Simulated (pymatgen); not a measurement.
# VMoO₅: X-ray and neutron lines compared

VMoO₅ (space group P4/n, No. 85); a = 6.608 Å and c = 4.265 Å. Both patterns were computed from this one structure by kinematic theory, for Co Kα₁ radiation (1.7890 Å) and neutrons of 1 Å (nuclear scattering alone). The axis Q = 4π sin θ/λ doesn’t depend on the wavelength, so lines of the same planes stand at the same place.

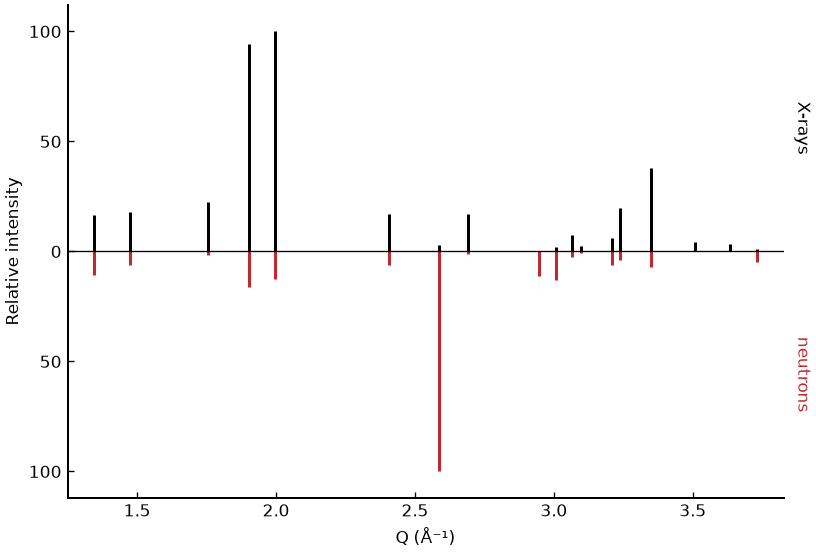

In the range that both cover, (111) (d = 3.150 Å) is the strongest line with X-rays and (211) (d = 2.429 Å) with neutrons. (211) goes from 3 % with X-rays to 100 % with neutrons. (111) goes from 100 % with X-rays to 12 % with neutrons. X-rays scatter from electrons, so Mo with 42 of them outweighs O with 8, and the atoms' scattering falls off towards high Q. Neutrons scatter from nuclei, without such a fall-off, and with scattering lengths that have nothing to do with the number of electrons: 6.7 fm for Mo, −0.4 fm for V and 5.8 fm for O. The negative sign of V means a phase opposite to that of the other nuclei. The X-ray pattern was computed with B factors of 0.5 to 0.8 Å², the neutron pattern with B factors of 0.6 to 1.1 Å². Both patterns are scaled to their strongest line in the range shown; lines under about 1 % are missing.

What the underlying runs cost (pymatgen, VMoO5), all on 1 thread of Arm Neoverse V1, shared host:

| run | wall time |
| --- | --- |
| X-ray powder pattern | 1.4 s |
| neutron powder pattern | 1.7 s |
